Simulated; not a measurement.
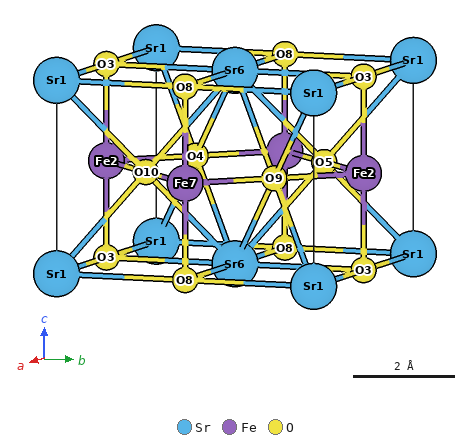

Figure 1. The structure as given in the input (ball-and-stick view of the cell of the calculation, seen slightly off an axis; atoms are numbered from 1 in the order of the input).

SrFeO3: single-point calculation

The run: single-point calculation of SrFeO3 (Pm-3m, 10 atoms in the cell). Method and program: DFT, PBE, plane waves, PAW, Ueff = 4 eV on Fe d, spin-polarised.

The structure derives from a Materials Project entry. Figures and captions count atoms from 1; the log counts them from 0 in places.

## Input file
```yaml
crystal:
  lattice:
    - [0.0, 3.8874619503, 3.8874619503]
    - [0.0, -3.8874619503, 3.8874619503]
    - [3.8874619503, 0.0, 0.0]
  atoms:
    - { symbol: Sr, position: [0.0, 0.0, 0.0] }
    - { symbol: Fe, position: [0.5, 0.0, 0.5], spin: 4.0 }
    - { symbol: O, position: [0.5, 0.0, 0.0] }
    - { symbol: O, position: [0.25, 0.25, 0.5] }
    - { symbol: O, position: [0.25, -0.25, 0.5] }
    - { symbol: Sr, position: [0.5, 0.5, 0.0] }
    - { symbol: Fe, position: [1.0, 0.5, 0.5], spin: 4.0 }
    - { symbol: O, position: [1.0, 0.5, 0.0] }
    - { symbol: O, position: [0.75, 0.75, 0.5] }
    - { symbol: O, position: [0.75, 0.25, 0.5] }
basis:
  ecutwfc: 300
  ecutrho_ratio: 4
kpoints:
  mp_grid: { grid: [3, 3, 4] }
hamiltonian:
  xc: pbe
  hubbard: { sites: [{ species: Fe, l: d, u_eff: 4.0 }] }
scf:
  occupations: { method: gaussian, width: 0.05 }
output:
  forces: true
  stress: true
  eigenvalues: true
  populations: true
  hubbard: { sites: [{ species: Fe, l: d }] }
magnetization:
  spin_polarized: true
```

Run as:
```bash
dft run input.yaml --threads 2 --pin off --max-ram 5120MiB --backend cpu --events-out ev --progress --plain --runs-dir out
```

## Output
```
Warning: basis.ecutwfc = 300 eV is below the records' recommended 420 eV, and the density's cutoff is lower with it unless basis.ecutrho_ratio is high enough to keep the records' density cutoff: compare with a run at a higher cutoff
Warning: basis.ecutrho_ratio = 4 (ecutrho = 1200 eV) is below the records' recommended 1680 eV
Sr: projections on atomic orbitals take those of the free atom [Ar 3d10] 4s2 4p6 5s2, of charge +0.00 (hamiltonian.pseudopotentials.projection_atoms); the dataset's partial waves leave at most 2.8e-6 of an orbital's norm unspanned inside its sphere
Fe: projections on atomic orbitals take those of the free atom [Ne] 3s2 3p6 3d6 4s2, of charge +0.00 (hamiltonian.pseudopotentials.projection_atoms); the dataset's partial waves leave at most 1.1e-6 of an orbital's norm unspanned inside its sphere
O: projections on atomic orbitals take those of the free atom [He] 2s2 2p4, of charge +0.00 (hamiltonian.pseudopotentials.projection_atoms); the dataset's partial waves leave at most 1.9e-8 of an orbital's norm unspanned inside its sphere
Engine: dft, aarch64-unknown-linux-gnu
Pseudopotentials: kind: paw
Pseudopotential: Sr, paw, valence charge 10, recommended cutoff 420 eV (normal), Sr.paw
Pseudopotential: Fe, paw, valence charge 16, recommended cutoff 420 eV (normal), Fe.paw
Pseudopotential: O, paw, valence charge 6, recommended cutoff 420 eV (normal), O.paw
Functional definition: PBE
  parameter kappa = 0.804
  parameter beta = 0.06672455060314922
  exchange = pbe_x(kappa = kappa, mu = beta*pi^2/3)
  correlation = pbe_c(beta = beta)
Crystal: 10 atoms, lattice volume = 117.497 Å³
Basis set: ecut = 300 eV, 1419 PW (Γ), exchange–correlation on 64×64×48 points (8 copies of the dense FFT grid, shifted against one another)
Bands: 58, of which v1, the nominal top of the filled ones, is band 44 counted from 1 (43 counted from 0)
Symmetry: 32 space group operations
Space group: Pm-3m (ITA 221), of the structure as read, at distance tolerance 4.9e-5 Å
Magnetic group: BNS 221.92 (UNI 1594), of the structure as read, at distance tolerance 4.9e-5 Å
k-points: 9 of 36
Non-local potential: Sr, projectors of the file, l = 0: 3, l = 1: 2, l = 2: 2
Non-local potential: Fe, projectors of the file, l = 0: 3, l = 1: 2, l = 2: 3, l = 3: 1
Non-local potential: O, projectors of the file, l = 0: 2, l = 1: 2, l = 2: 1
PAW form: soft (Blöchl's): semilocal exchange-correlation on the pseudo side does not see the compensation charge
PAW one-centre angular grid: Sr, 110 points (default); XC on 64 Gauss nodes
PAW one-centre angular grid: Fe, 590 points (default); XC on 64 Gauss nodes
PAW one-centre angular grid: O, 110 points (default); XC on 64 Gauss nodes
Initial density: superposition of atomic densities (chi_scale 0.1, normalization cell, long waves kept (reshape's long-wave potential 0.00 eV rms))
Starting moments: Σ|m| = 8 μB on 2 of 10 sites
Initial wavefunctions: pseudopotential atomic-orbital guess
Functional: x = pbe(κ = 0.804, μ = 0.2195149727645171), c = pbe(β = 0.06672455060314922)
SCF iter   1: F=—  HF=-19450.737057 eV  |F-HF|=—  |Δ(HF+E_count)|=         —  Δρ=4.07e-2 (↑4.07e-2 ↓3.79e-2)  dr2=4.46e0  dr2_m=3.68e-1  M=8.000 μB ∫|m|=8.460 μB  β_m=1.00  ethr=3.10e-3  ⟨swp⟩=7.6  Hψ=4295  notcnv=0  defer=3
preconditioner: auto → Resta (q_TF=auto, 2.600 Å⁻¹)  ε∞=5.8  [insulator: Δε(μ)=0.163 eV  Ē_g=12.828 eV  σ=0.050 eV  W_gap=0.62  n_scr=38 (ndim 8)  ℏωp=28.2 eV  f_vac=0.000  D(μ)=2.38/eV (n_scr^D=10)  ε∞_Penn≈5.8]
spin=Collinear: Resta preconditioning applied to the charge; magnetization (m = ρ↑ − ρ↓) channel mixes plain (no charge-response kernel on spin).
SCF iter   2: F=—  HF=-19450.426144 eV  |F-HF|=—  |Δ(HF+E_count)|=   3.11e-1  Δρ=2.29e-2 (↑2.20e-2 ↓2.29e-2)  dr2=2.29e0  dr2_m=2.02e-2  M=8.000 μB ∫|m|=8.603 μB  β_m=1.00  ethr=3.10e-3  ⟨swp⟩=2.4  Hψ=1424  notcnv=0  defer=110
SCF iter   3: F=—  HF=-19450.189395 eV  |F-HF|=—  |Δ(HF+E_count)|=   2.37e-1  Δρ=1.12e-2 (↑1.11e-2 ↓1.12e-2)  dr2=5.50e-1  dr2_m=5.11e-3  M=8.022 μB ∫|m|=8.573 μB  β_m=0.30  ethr=2.61e-3  ⟨swp⟩=2.5  Hψ=1553  notcnv=0  defer=110
SCF iter   4: F=—  HF=-19450.227300 eV  |F-HF|=—  |Δ(HF+E_count)|=   3.79e-2  Δρ=6.86e-3 (↑6.86e-3 ↓5.62e-3)  dr2=1.20e-1  dr2_m=6.65e-3  M=8.071 μB ∫|m|=8.577 μB  β_m=0.30  ethr=6.25e-4  ⟨swp⟩=2.7  Hψ=1899  notcnv=0  defer=101
SCF iter   5: F=—  HF=-19450.289021 eV  |F-HF|=—  |Δ(HF+E_count)|=   6.17e-2  Δρ=3.98e-3 (↑3.98e-3 ↓2.88e-3)  dr2=1.69e-2  dr2_m=6.65e-3  M=8.064 μB ∫|m|=8.558 μB  β_m=0.30  ethr=1.36e-4  ⟨swp⟩=2.3  Hψ=1895  notcnv=0  defer=100
SCF iter   6: F=—  HF=-19450.335676 eV  |F-HF|=—  |Δ(HF+E_count)|=   4.67e-2  Δρ=5.25e-3 (↑2.23e-3 ↓5.25e-3)  dr2=2.34e-2  dr2_m=1.16e-2  M=8.135 μB ∫|m|=8.570 μB  β_m=0.30  ethr=1.92e-5  ⟨swp⟩=2.0  Hψ=1656  notcnv=0  defer=100
SCF iter   7: F=—  HF=-19450.355611 eV  |F-HF|=—  |Δ(HF+E_count)|=   1.99e-2  Δρ=3.06e-3 (↑1.62e-3 ↓3.06e-3)  dr2=4.37e-3  dr2_m=5.48e-3  M=8.120 μB ∫|m|=8.557 μB  β_m=0.30  ethr=1.92e-5  ⟨swp⟩=1.5  Hψ=1073  notcnv=0  defer=100
SCF iter   8: F=—  HF=-19450.365986 eV  |F-HF|=—  |Δ(HF+E_count)|=   1.04e-2  Δρ=1.64e-3 (↑1.64e-3 ↓1.47e-3)  dr2=9.10e-5  dr2_m=2.56e-3  M=8.107 μB ∫|m|=8.547 μB  β_m=0.30  ethr=4.96e-6  ⟨swp⟩=1.6  Hψ=1217  notcnv=0  defer=100
SCF iter   9: F=—  HF=-19450.371628 eV  |F-HF|=—  |Δ(HF+E_count)|=   5.64e-3  Δρ=1.43e-3 (↑1.25e-3 ↓1.43e-3)  dr2=1.10e-4  dr2_m=1.91e-3  M=8.117 μB ∫|m|=8.546 μB  β_m=0.30  ethr=1.03e-7  ⟨swp⟩=2.0  Hψ=1747  notcnv=0  defer=100
Mixer restart at iter 9: flushing history
spin-set hold released at iteration 9 (site moments contracting): the magnetisation degrees of freedom join the quasi-Newton model from the next iteration; the mixer history was flushed
SCF iter  10: F=—  HF=-19450.374489 eV  |F-HF|=—  |Δ(HF+E_count)|=   2.86e-3  Δρ=1.09e-3 (↑1.09e-3 ↓1.07e-3)  dr2=2.24e-5  dr2_m=1.25e-3  M=8.119 μB ∫|m|=8.543 μB  β_m=0.65  ethr=1.03e-7  ⟨swp⟩=2.0  Hψ=1732  notcnv=0  defer=100
SCF iter  11: F=—  HF=-19450.378067 eV  |F-HF|=—  |Δ(HF+E_count)|=   3.58e-3  Δρ=1.03e-3 (↑4.23e-4 ↓1.03e-3)  dr2=1.35e-3  dr2_m=3.27e-4  M=8.145 μB ∫|m|=8.540 μB  β_m=0.57  ethr=2.55e-8  ⟨swp⟩=3.0  Hψ=2004  notcnv=0  defer=100
SCF iter  12: F=—  HF=-19450.377929 eV  |F-HF|=—  |Δ(HF+E_count)|=   1.37e-4  Δρ=2.59e-4 (↑2.59e-4 ↓2.47e-4)  dr2=5.35e-6  dr2_m=6.63e-5  M=8.138 μB ∫|m|=8.536 μB  β_m=0.79  ethr=2.55e-8  ⟨swp⟩=2.5  Hψ=1885  notcnv=0  defer=100
SCF iter  13: F=—  HF=-19450.377995 eV  |F-HF|=—  |Δ(HF+E_count)|=   6.57e-5  Δρ=5.46e-5 (↑3.94e-5 ↓5.46e-5)  dr2=4.79e-6  dr2_m=1.36e-6  M=8.144 μB ∫|m|=8.536 μB  β_m=0.89  ethr=6.07e-9  ⟨swp⟩=3.1  Hψ=1941  notcnv=0  defer=100
SCF iter  14: F=—  HF=-19450.377996 eV  |F-HF|=—  |Δ(HF+E_count)|=   3.62e-7  Δρ=3.50e-5 (↑3.48e-5 ↓3.50e-5)  dr2=4.31e-6  dr2_m=3.40e-7  M=8.145 μB ∫|m|=8.536 μB  β_m=0.77  ethr=5.45e-9  ⟨swp⟩=2.0  Hψ=1474  notcnv=0  defer=100
SCF iter  15: F=—  HF=-19450.377995 eV  |F-HF|=—  |Δ(HF+E_count)|=   5.86e-7  Δρ=1.56e-5 (↑9.02e-6 ↓1.56e-5)  dr2=2.91e-7  dr2_m=9.78e-8  M=8.144 μB ∫|m|=8.536 μB  β_m=0.88  ethr=4.90e-9  ⟨swp⟩=2.0  Hψ=1443  notcnv=0  defer=100
SCF iter  16: F=-19450.377995 eV  HF=-19450.377995 eV  |F-HF|=9.21e-9  |Δ(HF+E_count)|=   5.02e-9  Δρ=3.47e-6 (↑7.81e-7 ↓3.47e-6)  dr2=1.27e-8  dr2_m=2.99e-9  M=8.145 μB ∫|m|=8.536 μB  ethr=1.14e-10  ⟨swp⟩=12.1  Hψ=4159  notcnv=0
SCF 1 converged in 16 iterations: F = -19450.377995 eV  dr2 = 1.27e-8
  greatest PAW one-centre occupation: 1.002 electrons in one spin orbital (limit 2), on the Fe atom at site 6 (counted from 0), in its partial waves of l = 1
```

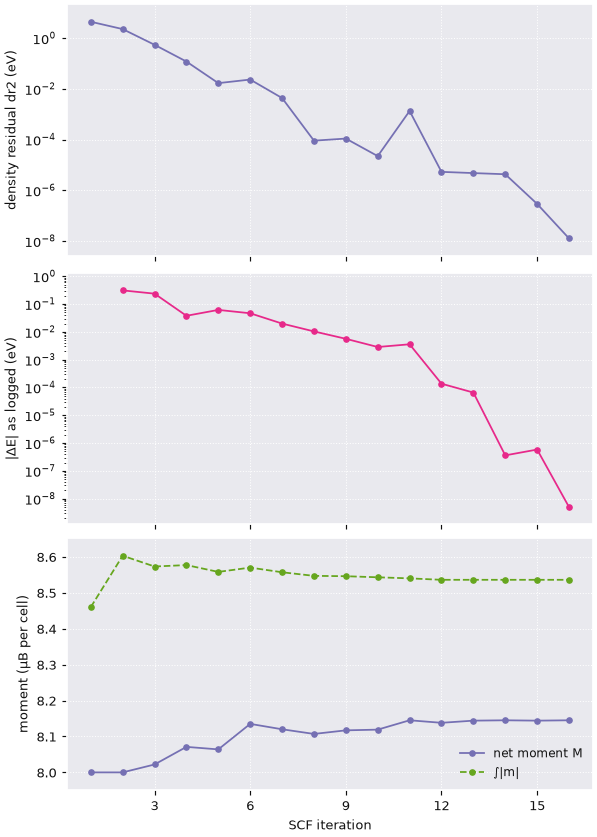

Figure 2. Convergence of the self-consistent field: density residual dr2, size of the energy change and magnetic moment against the SCF iteration. The residual comes down, with one marked jump up, by a factor of about 60, at step 11. The net moment goes from 8.0 to 8.1 μB per cell.

```
SCF converged after 16 iterations
Magnetization: 8.1446 μB (48.0723 up, 39.9277 down)
Absolute magnetization: 8.5604 μB (∫|ρ↑−ρ↓|, with the PAW one-centre terms)
Spin contamination: 0.3488 ħ² per cell (⟨S²⟩ above its minimum at these occupations)
Per-site moments (μB) at R_I (Å): [(0.007021685880124599, 1.1339009164979972), (3.4770744517771934, 0.8017890272493751), (0.05161463295082012, 0.8017890272493751), (0.08591642584632428, 0.8017890272493751), (0.08591642584632504, 0.8017890272493751), (0.007021685880124599, 1.1339009164979972), (3.4770744517771934, 0.8017890272493751), (0.05161463295082012, 0.8017890272493751), (0.08591642584632428, 0.8017890272493751), (0.08591642584632504, 0.8017890272493751)]
Free energy (F): -19450.377995 eV
Harris-Foulkes:  -19450.377995 eV  (|F-HF|=9.21e-9)
Internal energy: -19450.373224 eV  (E = F + TS)
E sigma→0 (E₀):  -19450.375609 eV
Entropy (-TS):   -0.004771 eV (-0.477 meV/atom)
Fermi energy:    10.035039 eV
--- Per-component energies (eV) ---
  E_band       = -796.406443
  E_kinetic    = 2236.890618
  E_local      = -8844.107814  (includes V_loc(G=0)·N_el)
  E_nonlocal   = 1129.789286
  E_hartree    = 3396.736234
  E_xc         = -1028.656773
  E_vxc        = -1197.072077  (∫ρ·V_xc dr)
  E_hubbard    = 4.245381  (on-site DFT+U / exact-exchange correction)
  E_vhub       = -15.035980  (the Hubbard potential's part of the band-sum identity)
  E_paw        = -9070.752044  (= ΣΔE_a)
  E_vpaw       = -900.417902  (= ΣTr[D̂ρ^β])
  E_aug_tail   = 0.068597  (compensation charges beyond the density's cutoff)
  E_ewald      = -7274.586710
  E_smearing   = -0.004771  (= −TS)
  E_closure    = -0.000000  (closes the sum)
  Σ components = -19450.377995   (vs F -19450.377995, Δ=0.00e0)
--- Forces (eV/Å), atoms counted from 1 ---
  atom   1  Sr     0.00000000    -0.00000000    -0.00000000
  atom   2  Fe     0.00000000    -0.00000000     0.00000000
  atom   3  O      0.00000000    -0.00000000    -0.00000000
  atom   4  O      0.00000000     0.00000000    -0.00000000
  atom   5  O      0.00000000     0.00000000     0.00000000
  atom   6  Sr     0.00000000     0.00000000    -0.00000000
  atom   7  Fe     0.00000000    -0.00000000     0.00000000
  atom   8  O      0.00000000    -0.00000000     0.00000000
  atom   9  O      0.00000000     0.00000000    -0.00000000
  atom  10  O      0.00000000     0.00000000     0.00000000
  max |Σ_I F_I| component: 1.26e-26 eV/Å
--- Stress (GPa, compression-positive) ---
       -0.663646      -0.000000       0.000000
       -0.000000       0.270644      -0.000000
        0.000000       0.000000       0.270644
  P = ⅓ Tr σ = -0.0408 GPa (-0.408 kbar)
--- Band table (eV; the first three rows and the last of 18) ---
  k-point 0 ↑: bands = ["-81.3625", "-81.3620", "-47.3040", "-47.2974", "-47.2767", "-47.2767", "-47.2685", "-47.2685", "-22.6065", "-22.5619", "-8.2008", "-7.4041", "-7.2675", "-7.2675", "-6.9545", "-6.9498", "-4.6089", "-4.6089", "-4.6071", "-4.4837", "-4.3316", "-4.3316", "2.3868", "2.6021", "2.7887", "3.1042", "3.1042", "3.4851", "3.4851", "3.5043", "5.4191", "5.4437", "5.8971", "5.9016", "5.9016", "6.8282", "7.4735", "7.4806", "8.1916", "8.1916", "8.5314", "8.5314", "8.5695", "8.5695", "8.5871", "9.2654", "9.2654", "9.2727", "9.6855", "11.8596", "15.5153", "15.5196", "16.0318", "18.0060", "18.0350", "18.0370", "18.0370", "18.2961"]
  k-point 1 ↑: bands = ["-81.3621", "-81.3621", "-47.2989", "-47.2975", "-47.2716", "-47.2716", "-47.2707", "-47.2707", "-22.5936", "-22.5508", "-8.1858", "-7.1805", "-7.1090", "-7.1090", "-7.0222", "-6.9244", "-4.6955", "-4.5969", "-4.5969", "-4.5818", "-4.5818", "-4.3438", "2.3948", "2.7012", "2.7484", "2.9839", "2.9839", "3.3467", "3.3467", "3.5166", "3.5277", "4.3002", "5.4318", "5.9897", "5.9897", "7.2224", "7.8356", "8.1698", "8.1698", "8.2191", "8.6308", "8.6308", "9.1520", "9.1520", "9.1529", "9.1543", "9.1543", "9.7225", "10.3344", "11.8596", "16.4335", "16.4377", "17.4050", "17.4704", "17.9859", "17.9859", "18.1383", "18.7684"]
  k-point 2 ↑: bands = ["-81.3621", "-81.3618", "-47.2973", "-47.2934", "-47.2699", "-47.2699", "-47.2693", "-47.2693", "-22.5808", "-22.5394", "-8.2365", "-6.9671", "-6.9285", "-6.9131", "-6.9131", "-6.9026", "-4.8956", "-4.8956", "-4.8935", "-4.5542", "-4.5542", "-4.1278", "2.4058", "2.4264", "2.5617", "2.8772", "2.8772", "2.8932", "3.2196", "3.2196", "3.4171", "3.5482", "5.4327", "6.0071", "6.0071", "7.3076", "7.8635", "8.2367", "8.2367", "8.2410", "8.8178", "8.8178", "8.9302", "8.9302", "9.3932", "9.7729", "9.7752", "9.7752", "11.8709", "11.8729", "16.9205", "16.9241", "16.9241", "17.3812", "17.5566", "18.2495", "19.5671", "19.5671"]
  k-point 8 ↓: bands = ["-76.8958", "-76.8957", "-42.9576", "-42.9569", "-42.9165", "-42.9156", "-42.9151", "-42.9149", "-22.5575", "-22.5471", "-7.5465", "-7.1108", "-7.1095", "-7.0432", "-6.9883", "-6.7069", "-4.5786", "-4.4938", "-4.4385", "-4.4260", "-4.3669", "-4.2568", "4.2274", "4.5532", "5.5822", "5.6569", "5.7766", "5.8242", "6.3574", "6.5299", "6.9399", "6.9814", "7.3715", "7.8111", "8.2910", "8.4480", "8.9465", "8.9744", "9.6845", "9.9634", "11.7725", "11.8541", "11.9769", "12.0422", "12.0690", "12.0812", "12.1964", "12.7027", "14.2375", "14.6864", "17.7688", "18.1386", "18.2835", "18.6630", "18.7353", "18.7483", "19.2851", "19.2941"]
Occupation matrices written to [file]
--- Löwdin populations: 10 sites ---
  site symbol       q [e]    m [muB]
     0     Sr      8.2957     0.0128
     1     Fe     14.4953     3.5888
     2      O      6.9491     0.1159
     3      O      6.9559     0.1576
     4      O      6.9559     0.1576
     5     Sr      8.2957     0.0128
     6     Fe     14.4953     3.5888
     7      O      6.9491     0.1159
     8      O      6.9559     0.1576
     9      O      6.9559     0.1576
  spilling = 0.007910 (of n_electrons = 88.000000)
--- Occupation matrices: 2 shells (run DFT+U table (all-electron-ortho-atomic); ε = 1.83e-3) ---
  Fe1 d_3D: site group Oh (m-3m); on the run's cell D4h (4/mmm)
  Fe1 d_3D up     Tr n = 4.7638  λ = 0.880 0.893 0.997 0.997 0.997  [x2-y2 0.75 (Eg 1.00) Eg(1.00)/A1g(1.00) | z2 0.75 (Eg 1.00) Eg(1.00)/B1g(1.00) | 3× xz 0.33 (T2g 1.00) T2g(1.00)/Eg(0.67)]
  Fe1 d_3D dn     Tr n = 1.1179  λ = 0.174 0.177 0.177 0.292 0.298  [yz 1.00 (T2g 1.00) T2g(1.00)/B2g(1.00) | 2× xz 0.50 (T2g 1.00) T2g(1.00)/Eg(1.00) | x2-y2 0.75 (Eg 1.00) Eg(1.00)/A1g(1.00) | z2 0.75 (Eg 1.00) Eg(1.00)/B1g(1.00)]
  Fe6 d_3D: site group Oh (m-3m); on the run's cell D4h (4/mmm)
  Fe6 d_3D up     Tr n = 4.7638  λ = 0.880 0.893 0.997 0.997 0.997  [x2-y2 0.75 (Eg 1.00) Eg(1.00)/A1g(1.00) | z2 0.75 (Eg 1.00) Eg(1.00)/B1g(1.00) | 3× xz 0.33 (T2g 1.00) T2g(1.00)/Eg(0.67)]
  Fe6 d_3D dn     Tr n = 1.1179  λ = 0.174 0.177 0.177 0.292 0.298  [yz 1.00 (T2g 1.00) T2g(1.00)/B2g(1.00) | 2× xz 0.50 (T2g 1.00) T2g(1.00)/Eg(1.00) | x2-y2 0.75 (Eg 1.00) Eg(1.00)/A1g(1.00) | z2 0.75 (Eg 1.00) Eg(1.00)/B1g(1.00)]
  Tr n, λ and their labels are of the run-group-symmetrised matrices; stabiliser: 32 of 64 elements of G0×{1,Θ} (closed), max defect 1.9e-15 at τ = 3.9e-4
```

## File populations.tsv
```
# site	symbol	l	j	q_up	q_dn
# orbitals = lowdin
# n_electrons = 88.000000
# spilling = 0.007910
# projection_atom_Sr: [Ar 3d10] 4s2 4p6 5s2
# projection_atom_Fe: [Ne] 3s2 3p6 3d6 4s2
# projection_atom_O: [He] 2s2 2p4
0	Sr	0_4S	-	0.984896	0.984592
0	Sr	0_5S	-	0.177518	0.166226
0	Sr	1_4P	-	2.991844	2.990625
1	Fe	0_3S	-	0.991949	0.992436
1	Fe	0_4S	-	0.254306	0.231827
1	Fe	1_3P	-	2.997276	2.997678
1	Fe	2_3D	-	4.798530	1.231322
2	O	0_2S	-	0.939135	0.913791
2	O	1_2P	-	2.593331	2.502803
3	O	0_2S	-	0.941136	0.914010
3	O	1_2P	-	2.615631	2.485165
4	O	0_2S	-	0.941136	0.914010
4	O	1_2P	-	2.615631	2.485165
5	Sr	0_4S	-	0.984896	0.984592
5	Sr	0_5S	-	0.177518	0.166226
5	Sr	1_4P	-	2.991844	2.990625
6	Fe	0_3S	-	0.991949	0.992436
6	Fe	0_4S	-	0.254306	0.231827
6	Fe	1_3P	-	2.997276	2.997678
6	Fe	2_3D	-	4.798530	1.231322
7	O	0_2S	-	0.939135	0.913791
7	O	1_2P	-	2.593331	2.502803
8	O	0_2S	-	0.941136	0.914010
8	O	1_2P	-	2.615631	2.485165
9	O	0_2S	-	0.941136	0.914010
9	O	1_2P	-	2.615631	2.485165
```

## Results in brief

- outcome: converged
- space group (tolerance 0.01 Å): Pm-3m (221)
- electrons treated: 88
- free energy: −19450.3780 eV
- Fermi energy: 10.035 eV
- gap on the k-point mesh: none (metallic)
- net moment of the cell: 8.14 μB
- integrated absolute moment: 8.56 μB
- pressure: −0.04 GPa
- largest force (length of the vector): under 0.001 eV/Å
- hardware: 2 threads of Arm Neoverse V1, 24 GiB of memory available, shared host
- wall time: 6 s (CPU time 11 s)
- peak memory: 0.41 GiB

## Notes

Settings chosen away from the usual ones: coarse mesh, to find the state of the open shells. These settings are looser than, or depart from, a standard set-up, so the numbers are not reference values for this system. The k-point mesh is coarse (a preliminary or cheap run), so energies and forces are approximate. The program warns: the cutoff is below the recommended one.
